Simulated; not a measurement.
# CuHO (triplet): PBE, BLYP, r2SCAN, B97M-V, PBE0, B3LYP over vertical spin and charge gaps, def2-QZVPP

Aim: run CuHO (triplet) with these functionals over vertical spin and charge gaps, and hold them against the top wave-function level at the same points.

Program: an electronic-structure code, Gaussian basis. Level of theory: def2-QZVPP, all electrons in the functionals. These are calculated values, not measurements.

To be run: PBE, BLYP, r2SCAN, B97M-V, PBE0, B3LYP, at charge 0, triplet; charge 0, singlet; charge 0, quintet; charge 1, doublet; charge 1, quartet.

2 further runs of the same task are left out: 2 set aside as unsound or not needed. Runs told in other sessions of the task aren't counted.

## Step 1: The system

The geometry is a PBE0/def2-TZVP stationary point (not a proven minimum).

3 atoms, charge 0, spin multiplicity 3.

Atoms are counted from 1 here; the program's logs count them from 0.

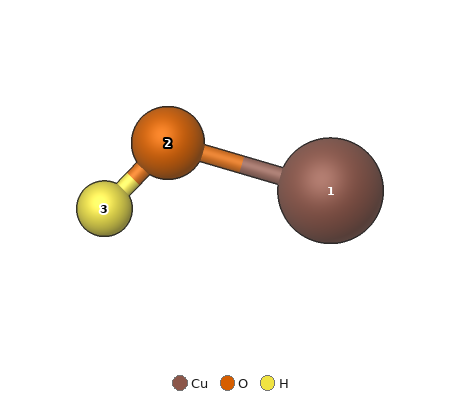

The structure; copper brown, oxygen orange, hydrogen yellow; atoms are numbered from 1 in the order of the file.

No dispersion term is added; B97M-V holds VV10 nonlocal correlation. B3LYP takes the VWN-RPA correlation.

The geometry shown and the zero of energy belong to the point charge 0, triplet. The yardstick, UCCSD(T), and other wave-function levels (R restricted, U unrestricted, valence and pair active spaces) come from earlier runs.

## Step 2: PBE, charge 0, triplet

The input, in.yaml:

```yaml
crystal:
  periodic: [false, false, false]
  atoms:
    - {symbol: Cu, position_ang: [0.000000, 0.015109, 0.382355]}
    - {symbol: O, position_ang: [0.000000, -0.105079, -1.398874]}
    - {symbol: H, position_ang: [0.000000, 0.715425, -1.900920]}
basis:
  gaussian: {orbitals: "def2-QZVPP.json"}
magnetization: {spin_polarized: true, initial_magnetization: 2}
hamiltonian: {xc: {name: PBE}}
output: {orbitals: {seedname: orbitals}}
```

Run with:

```
dft run in.yaml --threads 2 --pin off --events-out ev --progress --plain --max-ram 24576MiB --backend cuda --devices 0, --max-vram 18GiB
```

Standard output, cut to the lines that bear on the results:

```text
Functional definition: PBE
  name "PBE"
  cite "Perdew, Burke & Ernzerhof, Phys. Rev. Lett. 77, 3865 (1996) doi:10.1103/PhysRevLett.77.3865"
  parent pbe
[...]
800 factors; their error is unknown
[...]
mean field -46695.69057084 eV, -1716.0349770026 hartree, gradient 1.4e-6 eV, S^2 2.003531; 10 other end points of the search recorded, 0 dependent functions left out
reference -46695.69061938 eV, -1716.0349787863 hartree; 20, 18 occupied and 167, 169 virtual orbitals, 800 factors
Total energy: -46695.69061938 eV, -1716.0349787863 hartree
```

Run time: 22 s. Hardware: 1 × H100 (card shared with other runs) with 2 threads of AMD EPYC 7R13, shared host; peak host memory 0.81 GiB.

From the report: ⟨S²⟩ of the determinant 2.004 (pure triplet: 2.00).

## Step 3: PBE, charge 0, singlet

Edit in.yaml of step 2 so:

```diff
@@ -8,3 +8,3 @@
   gaussian: {orbitals: "def2-QZVPP.json"}
-magnetization: {spin_polarized: true, initial_magnetization: 2}
+magnetization: {spin_polarized: true, initial_magnetization: 0}
 hamiltonian: {xc: {name: PBE}}
```

Same command.

Standard output, cut to the lines that bear on the results:

```text
Functional definition: PBE
  name "PBE"
  cite "Perdew, Burke & Ernzerhof, Phys. Rev. Lett. 77, 3865 (1996) doi:10.1103/PhysRevLett.77.3865"
  parent pbe
[...]
800 factors; their error is unknown
[...]
mean field -46697.45465575 eV, -1716.0998059274 hartree, gradient 7.4e-6 eV, S^2 0.000000; 6 other end points of the search recorded, 0 dependent functions left out
reference -46697.45470064 eV, -1716.0998075770 hartree; 19, 19 occupied and 168, 168 virtual orbitals, 800 factors
Total energy: -46697.45470064 eV, -1716.0998075770 hartree
```

Run time: 6 s. Hardware: 1 × H100 (card shared with other runs) with 2 threads of AMD EPYC 7R13, shared host; peak host memory 0.81 GiB.

From the report: ⟨S²⟩ of the determinant 0.000 (pure singlet: 0.00).

From charge 0, triplet: -170.2 kJ/mol.

## Step 4: PBE, charge 0, quintet

Edit in.yaml of step 3 so:

```diff
@@ -8,3 +8,3 @@
   gaussian: {orbitals: "def2-QZVPP.json"}
-magnetization: {spin_polarized: true, initial_magnetization: 0}
+magnetization: {spin_polarized: true, initial_magnetization: 4}
 hamiltonian: {xc: {name: PBE}}
```

The command is unchanged.

Standard output, cut to the lines that bear on the results:

```text
Functional definition: PBE
  name "PBE"
  cite "Perdew, Burke & Ernzerhof, Phys. Rev. Lett. 77, 3865 (1996) doi:10.1103/PhysRevLett.77.3865"
  parent pbe
[...]
800 factors; their error is unknown
[...]
mean field -46689.33230483 eV, -1715.8013150365 hartree, gradient 4.0e-6 eV, S^2 6.003944; 9 other end points of the search recorded, 0 dependent functions left out
reference -46689.33234895 eV, -1715.8013166579 hartree; 21, 17 occupied and 166, 170 virtual orbitals, 800 factors
Total energy: -46689.33234895 eV, -1715.8013166579 hartree
```

Wall time 7.5 s (1 × H100 (card shared with other runs) with 2 threads of AMD EPYC 7R13, shared host); peak host memory 0.84 GiB.

From the report: ⟨S²⟩ of the determinant 6.004 (pure quintet: 6.00).

From charge 0, triplet: +613.5 kJ/mol.

## Step 5: PBE, charge 1, doublet

Edit in.yaml of step 4 so:

```diff
@@ -8,3 +8,4 @@
   gaussian: {orbitals: "def2-QZVPP.json"}
-magnetization: {spin_polarized: true, initial_magnetization: 4}
+total_charge: 1
+magnetization: {spin_polarized: true, initial_magnetization: 1}
 hamiltonian: {xc: {name: PBE}}
```

Launched as before.

Standard output, cut to the lines that bear on the results:

```text
Functional definition: PBE
  name "PBE"
  cite "Perdew, Burke & Ernzerhof, Phys. Rev. Lett. 77, 3865 (1996) doi:10.1103/PhysRevLett.77.3865"
  parent pbe
[...]
800 factors; their error is unknown
[...]
mean field -46688.27377283 eV, -1715.7624147031 hartree, gradient 1.4e-6 eV, S^2 0.753554; 7 other end points of the search recorded, 0 dependent functions left out
reference -46688.27380955 eV, -1715.7624160522 hartree; 19, 18 occupied and 168, 169 virtual orbitals, 800 factors
Total energy: -46688.27380955 eV, -1715.7624160522 hartree
```

Wall time 11 s (1 × H100 (card shared with other runs) with 2 threads of AMD EPYC 7R13, shared host); peak host memory 0.8 GiB.

From the report: ⟨S²⟩ of the determinant 0.754 (pure doublet: 0.75).

From charge 0, triplet: +715.6 kJ/mol.

## Step 6: PBE, charge 1, quartet

Edit in.yaml of step 5 so:

```diff
@@ -9,3 +9,3 @@
 total_charge: 1
-magnetization: {spin_polarized: true, initial_magnetization: 1}
+magnetization: {spin_polarized: true, initial_magnetization: 3}
 hamiltonian: {xc: {name: PBE}}
```

The command is unchanged.

Standard output, cut to the lines that bear on the results:

```text
Functional definition: PBE
  name "PBE"
  cite "Perdew, Burke & Ernzerhof, Phys. Rev. Lett. 77, 3865 (1996) doi:10.1103/PhysRevLett.77.3865"
  parent pbe
[...]
800 factors; their error is unknown
[...]
mean field -46684.68556863 eV, -1715.6305506307 hartree, gradient 3.2e-5 eV, S^2 3.754029; 12 other end points of the search recorded, 0 dependent functions left out
reference -46684.68561822 eV, -1715.6305524532 hartree; 20, 17 occupied and 167, 170 virtual orbitals, 800 factors
Total energy: -46684.68561822 eV, -1715.6305524532 hartree
```

It took 9.5 s on 1 × H100 (card shared with other runs) with 2 threads of AMD EPYC 7R13, shared host; peak host memory 0.82 GiB.

From the report: ⟨S²⟩ of the determinant 3.754 (pure quartet: 3.75).

From charge 0, triplet: +1061.8 kJ/mol.

## Step 7: BLYP, charge 0, triplet

Edit in.yaml of step 6 so:

```diff
@@ -8,5 +8,3 @@
   gaussian: {orbitals: "def2-QZVPP.json"}
-total_charge: 1
-magnetization: {spin_polarized: true, initial_magnetization: 3}
-hamiltonian: {xc: {name: PBE}}
-output: {orbitals: {seedname: orbitals}}
+magnetization: {spin_polarized: true, initial_magnetization: 2}
+hamiltonian: {xc: {name: BLYP}}
```

Same command.

Standard output, cut to the lines that bear on the results:

```text
Functional definition: BLYP
  name "BLYP"
  cite "Becke, Phys. Rev. A 38, 3098 (1988) doi:10.1103/PhysRevA.38.3098"
  cite "Lee, Yang & Parr, Phys. Rev. B 37, 785 (1988) doi:10.1103/PhysRevB.37.785"
[...]
800 factors; their error is unknown
[...]
mean field -46706.96707503 eV, -1716.4493808880 hartree, gradient 4.2e-6 eV, S^2 2.003362; 11 other end points of the search recorded, 0 dependent functions left out
reference -46706.96734581 eV, -1716.4493908389 hartree; 20, 18 occupied and 167, 169 virtual orbitals, 800 factors
Total energy: -46706.96734581 eV, -1716.4493908389 hartree
```

Run time: 18 s. Hardware: 1 × H100 (card shared with other runs) with 2 threads of AMD EPYC 7R13, shared host; peak host memory 0.82 GiB.

From the report: ⟨S²⟩ of the determinant 2.003 (pure triplet: 2.00).

## Step 8: BLYP, charge 0, singlet

Edit in.yaml of step 7 so:

```diff
@@ -8,3 +8,3 @@
   gaussian: {orbitals: "def2-QZVPP.json"}
-magnetization: {spin_polarized: true, initial_magnetization: 2}
+magnetization: {spin_polarized: true, initial_magnetization: 0}
 hamiltonian: {xc: {name: BLYP}}
```

The command is unchanged.

Standard output, cut to the lines that bear on the results:

```text
Functional definition: BLYP
  name "BLYP"
  cite "Becke, Phys. Rev. A 38, 3098 (1988) doi:10.1103/PhysRevA.38.3098"
  cite "Lee, Yang & Parr, Phys. Rev. B 37, 785 (1988) doi:10.1103/PhysRevB.37.785"
[...]
800 factors; their error is unknown
[...]
mean field -46708.74235452 eV, -1716.5146212058 hartree, gradient 8.9e-6 eV, S^2 0.000000; 4 other end points of the search recorded, 0 dependent functions left out
reference -46708.74262568 eV, -1716.5146311707 hartree; 19, 19 occupied and 168, 168 virtual orbitals, 800 factors
Total energy: -46708.74262568 eV, -1716.5146311707 hartree
```

It took 6 s on 1 × H100 (card shared with other runs) with 2 threads of AMD EPYC 7R13, shared host; peak host memory 0.8 GiB.

From the report: ⟨S²⟩ of the determinant 0.000 (pure singlet: 0.00).

From charge 0, triplet: -171.3 kJ/mol.

## Step 9: BLYP, charge 0, quintet

Edit in.yaml of step 8 so:

```diff
@@ -8,3 +8,3 @@
   gaussian: {orbitals: "def2-QZVPP.json"}
-magnetization: {spin_polarized: true, initial_magnetization: 0}
+magnetization: {spin_polarized: true, initial_magnetization: 4}
 hamiltonian: {xc: {name: BLYP}}
```

Launched as before.

Standard output, cut to the lines that bear on the results:

```text
Functional definition: BLYP
  name "BLYP"
  cite "Becke, Phys. Rev. A 38, 3098 (1988) doi:10.1103/PhysRevA.38.3098"
  cite "Lee, Yang & Parr, Phys. Rev. B 37, 785 (1988) doi:10.1103/PhysRevB.37.785"
[...]
800 factors; their error is unknown
[...]
mean field -46700.49591894 eV, -1716.2115702881 hartree, gradient 4.2e-6 eV, S^2 6.004331; 9 other end points of the search recorded, 0 dependent functions left out
reference -46700.49617626 eV, -1716.2115797444 hartree; 21, 17 occupied and 166, 170 virtual orbitals, 800 factors
Total energy: -46700.49617626 eV, -1716.2115797444 hartree
```

Wall time 8 s (1 × H100 (card shared with other runs) with 2 threads of AMD EPYC 7R13, shared host); peak host memory 0.85 GiB.

From the report: ⟨S²⟩ of the determinant 6.004 (pure quintet: 6.00).

From charge 0, triplet: +624.4 kJ/mol.

## Step 10: BLYP, charge 1, doublet

Edit in.yaml of step 9 so:

```diff
@@ -8,3 +8,4 @@
   gaussian: {orbitals: "def2-QZVPP.json"}
-magnetization: {spin_polarized: true, initial_magnetization: 4}
+total_charge: 1
+magnetization: {spin_polarized: true, initial_magnetization: 1}
 hamiltonian: {xc: {name: BLYP}}
```

Launched as before.

Standard output, cut to the lines that bear on the results:

```text
Functional definition: BLYP
  name "BLYP"
  cite "Becke, Phys. Rev. A 38, 3098 (1988) doi:10.1103/PhysRevA.38.3098"
  cite "Lee, Yang & Parr, Phys. Rev. B 37, 785 (1988) doi:10.1103/PhysRevB.37.785"
[...]
800 factors; their error is unknown
[...]
mean field -46699.56357118 eV, -1716.1773071397 hartree, gradient 1.9e-6 eV, S^2 0.753653; 7 other end points of the search recorded, 0 dependent functions left out
reference -46699.56382872 eV, -1716.1773166041 hartree; 19, 18 occupied and 168, 169 virtual orbitals, 800 factors
Total energy: -46699.56382872 eV, -1716.1773166041 hartree
```

It took 12 s on 1 × H100 (card shared with other runs) with 2 threads of AMD EPYC 7R13, shared host; peak host memory 0.8 GiB.

From the report: ⟨S²⟩ of the determinant 0.754 (pure doublet: 0.75).

From charge 0, triplet: +714.3 kJ/mol.

## Step 11: BLYP, charge 1, quartet

Edit in.yaml of step 10 so:

```diff
@@ -9,3 +9,3 @@
 total_charge: 1
-magnetization: {spin_polarized: true, initial_magnetization: 1}
+magnetization: {spin_polarized: true, initial_magnetization: 3}
 hamiltonian: {xc: {name: BLYP}}
```

Launched as before.

Standard output, cut to the lines that bear on the results:

```text
Functional definition: BLYP
  name "BLYP"
  cite "Becke, Phys. Rev. A 38, 3098 (1988) doi:10.1103/PhysRevA.38.3098"
  cite "Lee, Yang & Parr, Phys. Rev. B 37, 785 (1988) doi:10.1103/PhysRevB.37.785"
[...]
800 factors; their error is unknown
[...]
mean field -46696.00281931 eV, -1716.0464519222 hartree, gradient 8.8e-6 eV, S^2 3.754189; 12 other end points of the search recorded, 0 dependent functions left out
reference -46696.00309051 eV, -1716.0464618887 hartree; 20, 17 occupied and 167, 170 virtual orbitals, 800 factors
Total energy: -46696.00309051 eV, -1716.0464618887 hartree
```

Wall time 7 s (1 × H100 (card shared with other runs) with 2 threads of AMD EPYC 7R13, shared host); peak host memory 0.81 GiB.

From the report: ⟨S²⟩ of the determinant 3.754 (pure quartet: 3.75).

From charge 0, triplet: +1057.9 kJ/mol.

## Step 12: r2SCAN, charge 0, triplet

Edit in.yaml of step 11 so:

```diff
@@ -8,4 +8,3 @@
   gaussian: {orbitals: "def2-QZVPP.json"}
-total_charge: 1
-magnetization: {spin_polarized: true, initial_magnetization: 3}
-hamiltonian: {xc: {name: BLYP}}
+magnetization: {spin_polarized: true, initial_magnetization: 2}
+hamiltonian: {xc: {name: r2SCAN}}
```

Same command.

Standard output, cut to the lines that bear on the results:

```text
Functional definition: r2SCAN
  name "r2SCAN"
  cite "Furness, Kaplan, Ning, Perdew & Sun, J. Phys. Chem. Lett. 11, 8208 (2020) doi:10.1021/acs.jpclett.0c02405"
  cite "Furness, Kaplan, Ning, Perdew & Sun, J. Phys. Chem. Lett. 11, 9248 (2020) doi:10.1021/acs.jpclett.0c03077"
  parent r2scan
[...]
800 factors; their error is unknown
[...]
mean field -46703.07956568 eV, -1716.3065175544 hartree, gradient 6.1e-6 eV, S^2 2.004991; 11 other end points of the search recorded, 0 dependent functions left out
reference -46703.07958838 eV, -1716.3065183887 hartree; 20, 18 occupied and 167, 169 virtual orbitals, 800 factors
Total energy: -46703.07958838 eV, -1716.3065183887 hartree
```

Wall time 27 s (1 × H100 (card shared with other runs) with 2 threads of AMD EPYC 7R13, shared host); peak host memory 0.86 GiB.

From the report: ⟨S²⟩ of the determinant 2.005 (pure triplet: 2.00).

## Step 13: r2SCAN, charge 0, singlet

Edit in.yaml of step 12 so:

```diff
@@ -8,3 +8,3 @@
   gaussian: {orbitals: "def2-QZVPP.json"}
-magnetization: {spin_polarized: true, initial_magnetization: 2}
+magnetization: {spin_polarized: true, initial_magnetization: 0}
 hamiltonian: {xc: {name: r2SCAN}}
```

Same command.

Standard output, cut to the lines that bear on the results:

```text
Functional definition: r2SCAN
  name "r2SCAN"
  cite "Furness, Kaplan, Ning, Perdew & Sun, J. Phys. Chem. Lett. 11, 8208 (2020) doi:10.1021/acs.jpclett.0c02405"
  cite "Furness, Kaplan, Ning, Perdew & Sun, J. Phys. Chem. Lett. 11, 9248 (2020) doi:10.1021/acs.jpclett.0c03077"
  parent r2scan
[...]
800 factors; their error is unknown
[...]
mean field -46704.58924771 eV, -1716.3619973458 hartree, gradient 1.1e-5 eV, S^2 0.000000; 2 other end points of the search recorded, 0 dependent functions left out
reference -46704.58927271 eV, -1716.3619982643 hartree; 19, 19 occupied and 168, 168 virtual orbitals, 800 factors
Total energy: -46704.58927271 eV, -1716.3619982643 hartree
```

Wall time 4.4 s (1 × H100 (card shared with other runs) with 2 threads of AMD EPYC 7R13, shared host); peak host memory 0.83 GiB.

From the report: ⟨S²⟩ of the determinant 0.000 (pure singlet: 0.00).

From charge 0, triplet: -145.7 kJ/mol.

## Step 14: r2SCAN, charge 0, quintet

Edit in.yaml of step 13 so:

```diff
@@ -8,3 +8,3 @@
   gaussian: {orbitals: "def2-QZVPP.json"}
-magnetization: {spin_polarized: true, initial_magnetization: 0}
+magnetization: {spin_polarized: true, initial_magnetization: 4}
 hamiltonian: {xc: {name: r2SCAN}}
```

Same command.

Standard output, cut to the lines that bear on the results:

```text
Functional definition: r2SCAN
  name "r2SCAN"
  cite "Furness, Kaplan, Ning, Perdew & Sun, J. Phys. Chem. Lett. 11, 8208 (2020) doi:10.1021/acs.jpclett.0c02405"
  cite "Furness, Kaplan, Ning, Perdew & Sun, J. Phys. Chem. Lett. 11, 9248 (2020) doi:10.1021/acs.jpclett.0c03077"
  parent r2scan
[...]
800 factors; their error is unknown
[...]
mean field -46696.92244486 eV, -1716.0802475379 hartree, gradient 9.7e-6 eV, S^2 6.008353; 10 other end points of the search recorded, 0 dependent functions left out
reference -46696.92247066 eV, -1716.0802484857 hartree; 21, 17 occupied and 166, 170 virtual orbitals, 800 factors
Total energy: -46696.92247066 eV, -1716.0802484857 hartree
```

Run time: 11 s. Hardware: 1 × H100 (card shared with other runs) with 2 threads of AMD EPYC 7R13, shared host; peak host memory 0.87 GiB.

From the report: ⟨S²⟩ of the determinant 6.008 (pure quintet: 6.00).

From charge 0, triplet: +594.1 kJ/mol.

## Step 15: r2SCAN, charge 1, doublet

Edit in.yaml of step 14 so:

```diff
@@ -8,3 +8,4 @@
   gaussian: {orbitals: "def2-QZVPP.json"}
-magnetization: {spin_polarized: true, initial_magnetization: 4}
+total_charge: 1
+magnetization: {spin_polarized: true, initial_magnetization: 1}
 hamiltonian: {xc: {name: r2SCAN}}
```

Same command.

Standard output, cut to the lines that bear on the results:

```text
Functional definition: r2SCAN
  name "r2SCAN"
  cite "Furness, Kaplan, Ning, Perdew & Sun, J. Phys. Chem. Lett. 11, 8208 (2020) doi:10.1021/acs.jpclett.0c02405"
  cite "Furness, Kaplan, Ning, Perdew & Sun, J. Phys. Chem. Lett. 11, 9248 (2020) doi:10.1021/acs.jpclett.0c03077"
  parent r2scan
[...]
800 factors; their error is unknown
[...]
mean field -46695.57797067 eV, -1716.0308390226 hartree, gradient 9.3e-6 eV, S^2 0.757354; 6 other end points of the search recorded, 0 dependent functions left out
reference -46695.57798313 eV, -1716.0308394804 hartree; 19, 18 occupied and 168, 169 virtual orbitals, 800 factors
Total energy: -46695.57798313 eV, -1716.0308394804 hartree
```

Run time: 8.5 s. Hardware: 1 × H100 (card shared with other runs) with 2 threads of AMD EPYC 7R13, shared host; peak host memory 0.84 GiB.

From the report: ⟨S²⟩ of the determinant 0.757 (pure doublet: 0.75).

From charge 0, triplet: +723.8 kJ/mol.

## Step 16: r2SCAN, charge 1, quartet

Edit in.yaml of step 15 so:

```diff
@@ -9,3 +9,3 @@
 total_charge: 1
-magnetization: {spin_polarized: true, initial_magnetization: 1}
+magnetization: {spin_polarized: true, initial_magnetization: 3}
 hamiltonian: {xc: {name: r2SCAN}}
```

Launched as before.

Standard output, cut to the lines that bear on the results:

```text
Functional definition: r2SCAN
  name "r2SCAN"
  cite "Furness, Kaplan, Ning, Perdew & Sun, J. Phys. Chem. Lett. 11, 8208 (2020) doi:10.1021/acs.jpclett.0c02405"
  cite "Furness, Kaplan, Ning, Perdew & Sun, J. Phys. Chem. Lett. 11, 9248 (2020) doi:10.1021/acs.jpclett.0c03077"
  parent r2scan
[...]
800 factors; their error is unknown
[...]
mean field -46692.24022034 eV, -1715.9081789602 hartree, gradient 1.7e-5 eV, S^2 3.757633; 13 other end points of the search recorded, 0 dependent functions left out
reference -46692.24023792 eV, -1715.9081796063 hartree; 20, 17 occupied and 167, 170 virtual orbitals, 800 factors
Total energy: -46692.24023792 eV, -1715.9081796063 hartree
```

It took 17 s on 1 × H100 (card shared with other runs) with 2 threads of AMD EPYC 7R13, shared host; peak host memory 0.85 GiB.

From the report: ⟨S²⟩ of the determinant 3.758 (pure quartet: 3.75).

From charge 0, triplet: +1045.8 kJ/mol.

## Step 17: B97M-V, charge 0, triplet

Edit in.yaml of step 16 so:

```diff
@@ -8,4 +8,3 @@
   gaussian: {orbitals: "def2-QZVPP.json"}
-total_charge: 1
-magnetization: {spin_polarized: true, initial_magnetization: 3}
-hamiltonian: {xc: {name: r2SCAN}}
+magnetization: {spin_polarized: true, initial_magnetization: 2}
+hamiltonian: {xc: {name: B97M-V}}
```

Launched as before.

Standard output, cut to the lines that bear on the results:

```text
Functional definition: B97M-V
  name "B97M-V"
  cite "Mardirossian & Head-Gordon, J. Chem. Phys. 142, 074111 (2015) doi:10.1063/1.4907719"
  cite "Becke, J. Chem. Phys. 107, 8554 (1997) doi:10.1063/1.475007"
  cite "Vydrov & Van Voorhis, J. Chem. Phys. 133, 244103 (2010) doi:10.1063/1.3521275"
  # Of w^i u^j: cxij and so on, Table III.
[...]
  gx(w, u) = cx00 + cx01*u + cx02*u^2 + (cx10 + cx11*u)*w
[...]
  gos(w, u) = cos00 + cos01*u + cos03*u^3 + cos10*w + cos32*w^3*u^2
[...]
      + integral(e_c_pw_mod_opposite_spin*gos(b97_w_opposite, b97_u_opposite)) + vv10(b, c)
800 factors; their error is unknown
[...]
mean field -46694.34632007 eV, -1715.9855766977 hartree, gradient 9.4e-6 eV, S^2 2.003330; 12 other end points of the search recorded, 0 dependent functions left out
reference -46694.34638622 eV, -1715.9855791290 hartree; 20, 18 occupied and 167, 169 virtual orbitals, 800 factors
Total energy: -46694.34638622 eV, -1715.9855791290 hartree
```

Run time: 30 s. Hardware: 1 × H100 (card shared with other runs) with 2 threads of AMD EPYC 7R13, shared host; peak host memory 0.92 GiB.

From the report: ⟨S²⟩ of the determinant 2.003 (pure triplet: 2.00).

(Part 1 of 2 ends here.)
